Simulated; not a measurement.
## Run report: ScF$_{3}$, single-point calculation

System: ScF$_{3}$ (P1, 4 atoms in the cell).
Method: DFT, r2SCAN, plane waves, PAW, no spin polarisation.

The structure derives from a Materials Project entry.

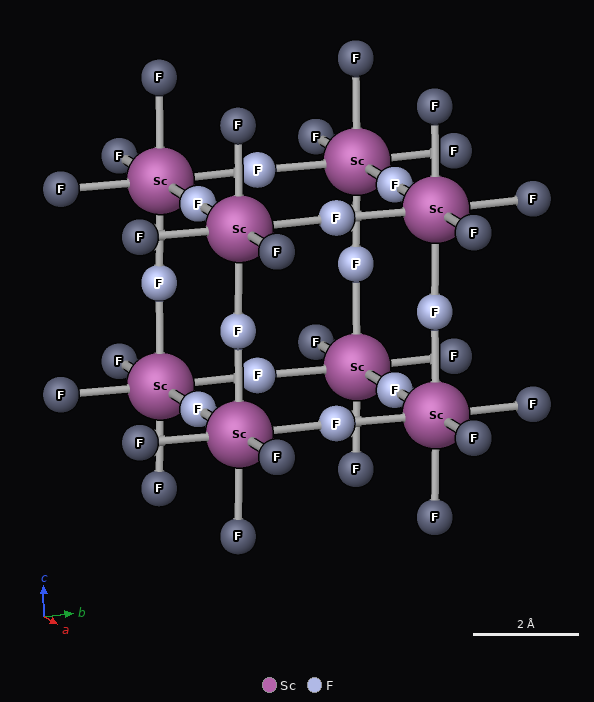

Fig. 1: The structure (ball-and-stick view of the cell of the calculation, seen slightly off an axis; neighbours outside the cell are drawn fainter). Near neighbours in the crystal (not all of them lie inside the picture): Sc has 6 F at 1.92 to 2.12 Å; F has 2 Sc at 1.92 to 2.12 Å.

The input:
```yaml
crystal:
  lattice:
    - [2.8568377683, 1.6493960546, 2.3311475933]
    - [-2.8568377683, 1.6493960546, 2.3311475933]
    - [0.0, -3.2987921091, 2.3311475933]
  atoms:
    - { symbol: Sc, position: [0.0125, -4.82562e-05, 4.82562e-05] }
    - { symbol: F, position: [0.4875, 0.0019785062, 0.9980214938] }
    - { symbol: F, position: [0.00193025, 0.99806975, 0.5] }
    - { symbol: F, position: [0.99806975, 0.5, 0.00193025] }
kpoints:
  mp_grid: { grid: [2, 2, 2] }
scf:
  occupations: { method: fermi_dirac, width: 0.03 }
hamiltonian:
  xc: r2scan
  pseudopotentials: { kind: paw }
output:
  forces: true
  stress: true
  eigenvalues: true
  efg: { contact_densities: true }
  populations: true
basis:
  ecutrho_ratio: 12
```

Run on 1 thread of Arm Neoverse V1, 24 GiB of memory available, shared host.

Run as:
```bash
dft run input.yaml --threads 1 --pin off --max-ram 3072MiB --backend cpu --events-out ev --progress --plain --runs-dir out
```

The program's output:
```
Engine: dft, aarch64-unknown-linux-gnu
Pseudopotentials: kind: paw
Pseudopotential: Sc, paw, valence charge 11, recommended cutoff 500 eV (meta_gga), Sc.paw
Pseudopotential: F, paw, valence charge 7, recommended cutoff 500 eV (meta_gga), F.paw
Functional definition: r2SCAN
  parameter k0 = 0.174
  parameter k1 = 0.065
  parameter a1 = 4.9479
  exchange = r2scan_x(k0 = k0, k1 = k1, a1 = a1)
  correlation = r2scan_c
Crystal: 4 atoms, lattice volume = 65.907 Å³
Basis set: ecut = 500 eV, 1743 PW (Γ), exchange–correlation on 216×216×216 points (64 copies of the dense FFT grid, shifted against one another)
Bands: 20, of which v1, the nominal top of the filled ones, is band 16 counted from 1 (15 counted from 0)
Symmetry: 1 space group operations
Space group: P1 (ITA 1), of the structure as read, at distance tolerance 4.0e-5 Å
k-points: 8
Non-local potential: Sc, projectors of the file, l = 0: 3, l = 1: 2, l = 2: 3, l = 3: 1
Non-local potential: F, projectors of the file, l = 0: 2, l = 1: 2, l = 2: 1
PAW form: soft (Blöchl's): semilocal exchange-correlation on the pseudo side does not see the compensation charge
PAW frozen core: Sc, regenerated for the run's functional (the file was generated under x = pbe(κ = 0.804, μ = 0.2195149727645171), c = pbe(β = 0.06672455060314922))
PAW frozen core: F, regenerated for the run's functional (the file was generated under x = pbe(κ = 0.804, μ = 0.2195149727645171), c = pbe(β = 0.06672455060314922))
PAW one-centre angular grid: Sc, 590 points (default); XC on 160 Gauss nodes
PAW one-centre angular grid: F, 302 points (default); XC on 160 Gauss nodes
Initial density: superposition of atomic densities (neutral atoms: chi_scale 0, normalization atom), corrected by the library's trained network
Initial wavefunctions: pseudopotential atomic-orbital guess
Functional: x = r2scan, c = r2scan; τ floored in thin density (d = 2e-4 eV/Å³)
SCF iter   1: F=—  HF=-4577.953851 eV  |F-HF|=—  |Δ(HF+E_count)|=         —  Δρ=1.58e-2  dr2=1.63e-1  dr2_τ=1.28e-1  ethr=1.77e-3  ⟨swp⟩=5.5  Hψ=694  notcnv=0
preconditioner: auto → Resta (q_TF=auto, 2.419 Å⁻¹)  ε∞=2.8  [insulator: Δε(μ)=7.510 eV  Ē_g=18.573 eV  σ=0.030 eV  W_gap=1.00  n_scr=18 (ndim 8)  ℏωp=25.1 eV  f_vac=0.298  D(μ)=0.00/eV (n_scr^D=0)  ε∞_Penn≈2.8]
SCF iter   2: F=—  HF=-4577.979482 eV  |F-HF|=—  |Δ(HF+E_count)|=   2.56e-2  Δρ=6.29e-3  dr2=9.62e-3  dr2_τ=3.82e-3  ethr=5.10e-4  ⟨swp⟩=2.1  Hψ=346  notcnv=0
SCF iter   3: F=—  HF=-4577.978038 eV  |F-HF|=—  |Δ(HF+E_count)|=   1.44e-3  Δρ=2.44e-3  dr2=2.31e-3  dr2_τ=3.32e-4  ethr=3.01e-5  ⟨swp⟩=3.1  Hψ=314  notcnv=0
SCF iter   4: F=—  HF=-4577.977635 eV  |F-HF|=—  |Δ(HF+E_count)|=   4.03e-4  Δρ=3.97e-4  dr2=4.43e-5  dr2_τ=1.51e-5  ethr=7.21e-6  ⟨swp⟩=2.0  Hψ=311  notcnv=0
SCF iter   5: F=—  HF=-4577.977655 eV  |F-HF|=—  |Δ(HF+E_count)|=   2.00e-5  Δρ=4.72e-5  dr2=1.16e-6  dr2_τ=2.02e-7  ethr=1.39e-7  ⟨swp⟩=2.0  Hψ=263  notcnv=0
SCF iter   6: F=—  HF=-4577.977656 eV  |F-HF|=—  |Δ(HF+E_count)|=   1.07e-6  Δρ=2.07e-5  dr2=1.83e-7  dr2_τ=1.67e-8  ethr=3.13e-10  ⟨swp⟩=5.8  Hψ=717  notcnv=0
SCF iter   7: F=-4577.977656 eV  HF=-4577.977656 eV  |F-HF|=6.02e-9  |Δ(HF+E_count)|=   1.05e-9  Δρ=6.34e-6  dr2=2.12e-8  dr2_τ=1.80e-9  ethr=3.13e-10  ⟨swp⟩=4.2  Hψ=554  notcnv=0
SCF 1 converged in 7 iterations: F = -4577.977656 eV  dr2 = 2.12e-8
  greatest PAW one-centre occupation: 0.998 electrons in one spin orbital (limit 2), on the Sc atom at site 0 (counted from 0), in its partial waves of l = 0
```

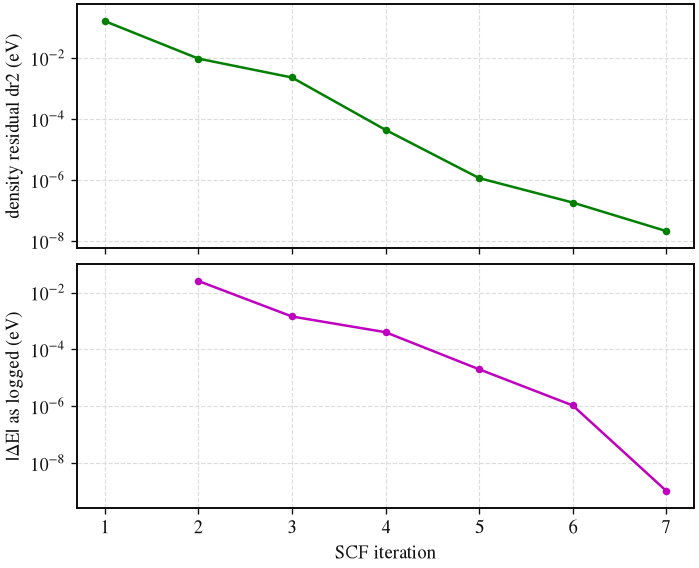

Fig. 2: Convergence of the self-consistent field: density residual dr2 and size of the energy change against the SCF iteration. The residual falls at every step.

```
SCF converged after 7 iterations
Free energy (F): -4577.977656 eV
Harris-Foulkes:  -4577.977656 eV  (|F-HF|=6.02e-9)
Internal energy: -4577.977656 eV  (E = F + TS)
E sigma→0 (E₀):  -4577.977656 eV
Fermi energy:    2.531812 eV
--- Per-component energies (eV) ---
  E_band       = -426.935435
  E_kinetic    = 886.837293
  E_local      = -3397.074784  (includes V_loc(G=0)·N_el)
  E_nonlocal   = 293.637026
  E_hartree    = 1286.844918
  E_xc         = -339.706606
  E_vxc        = -493.338380  (∫ρ·V_xc dr)
  E_paw        = -1571.254376  (= ΣΔE_a)
  E_vpaw       = -326.325395  (= ΣTr[D̂ρ^β])
  E_aug_tail   = -0.000030  (compensation charges beyond the density's cutoff)
  E_vtau       = 35.635774  (kinetic-family band-sum trace: ∫τ·v_τ [+ j·A + Jᵃ·Aᵃ] dr)
  E_ewald      = -1736.928431
  E_core_change = -0.332666  (= ΣΔE_core)
  E_smearing   = -0.000000  (= −TS)
  E_closure    = -0.000000  (closes the sum)
  Σ components = -4577.977656   (vs F -4577.977656, Δ=0.00e0)
--- Forces (eV/Å), atoms counted from 1 ---
  atom   1  Sc    -0.54156863    -0.31355403    -0.44180593
  atom   2  F      0.71901185     0.41410495     0.58679000
  atom   3  F     -0.09210264    -0.05195439    -0.07195096
  atom   4  F     -0.08534371    -0.04859833    -0.07303614
  max |Σ_I F_I| component: 3.13e-6 eV/Å
--- Stress (GPa, compression-positive) ---
        1.131377       0.599371       0.832858
        0.599371       0.522013       0.455463
        0.832858       0.455462       0.855468
  P = ⅓ Tr σ = 0.8363 GPa (8.363 kbar)
--- PAW observables at the nuclei: V_zz in 10²¹ V/m², potentials from the cell's mean, atoms counted from 1 ---
  atom   1  Sc V_zz =    -0.209051   η = 0.1465   by run symmetry: allowed
            electrostatic potential = -2361.221812 V   contact ρ = 48502.540502 e/Å³
  atom   2  F  V_zz =    +4.727605   η = 0.0044   by run symmetry: allowed
            electrostatic potential = -734.021781 V   contact ρ = 3119.482259 e/Å³
  atom   3  F  V_zz =    +5.068343   η = 0.0047   by run symmetry: allowed
            electrostatic potential = -734.089475 V   contact ρ = 3119.364680 e/Å³
  atom   4  F  V_zz =    +5.089449   η = 0.0084   by run symmetry: allowed
            electrostatic potential = -734.088204 V   contact ρ = 3119.369423 e/Å³
--- Band table (eV; the first three rows and the last of 8) ---
  k-point 0: bands = ["-48.7311", "-26.4628", "-26.3725", "-26.3720", "-22.0583", "-21.8104", "-21.7972", "-2.6346", "-2.6243", "-2.6233", "-1.5568", "-1.5542", "-1.4742", "-1.4690", "-1.4351", "-1.4320", "5.9546", "5.9903", "5.9969", "7.5752"]
  k-point 1: bands = ["-48.7267", "-26.8168", "-26.4588", "-26.3681", "-21.9746", "-21.8011", "-21.0317", "-3.8718", "-2.4404", "-2.4222", "-2.1810", "-1.9873", "-1.9671", "-1.6001", "-1.5324", "-1.4633", "6.0321", "6.7840", "6.8021", "7.6354"]
  k-point 2: bands = ["-48.7267", "-26.8155", "-26.4587", "-26.3686", "-21.9733", "-21.8031", "-21.0333", "-3.8693", "-2.4397", "-2.4229", "-2.1768", "-1.9863", "-1.9620", "-1.6095", "-1.5273", "-1.4606", "6.0250", "6.7820", "6.8004", "7.6333"]
  k-point 7: bands = ["-48.7182", "-26.8905", "-26.8072", "-26.8059", "-21.0554", "-21.0253", "-21.0236", "-3.9344", "-3.8535", "-3.8091", "-3.1057", "-3.1035", "-3.0500", "-0.9499", "-0.9480", "-0.8979", "7.4546", "7.4720", "7.4748", "10.3254"]
--- Löwdin populations: 4 sites ---
  site symbol       q [e]
     0     Sc      9.4174
     1      F      7.4964
     2      F      7.5105
     3      F      7.5104
  spilling = 0.002044 (of n_electrons = 32.000000)
```

File populations.tsv:
```
# site	symbol	l	j	q
# orbitals = lowdin
# n_electrons = 32.000000
# spilling = 0.002044
0	Sc	0_3S	-	1.974477
0	Sc	0_4S	-	0.266291
0	Sc	1_3P	-	5.995947
0	Sc	2_3D	-	1.180649
1	F	0_2S	-	1.880038
1	F	1_2P	-	5.616324
2	F	0_2S	-	1.881670
2	F	1_2P	-	5.628789
3	F	0_2S	-	1.881790
3	F	1_2P	-	5.628629
```

Summary:

```tsv
quantity	value
outcome	converged
space group (tolerance 0.01 Å)	P1 (1)
electrons treated	32
free energy	−4577.9777 eV
Fermi energy	2.532 eV
gap on the k-point mesh	6.85 eV
pressure	0.84 GPa
largest force (length of the vector)	1.016 eV/Å
wall time	20 s
peak memory	1 GiB
```

Settings chosen away from the usual ones: basis.ecutrho_ratio = 12, kpoints.mp_grid.grid = [2, 2, 2]. These settings are looser than, or depart from, a standard set-up, so the numbers are not reference values for this system.
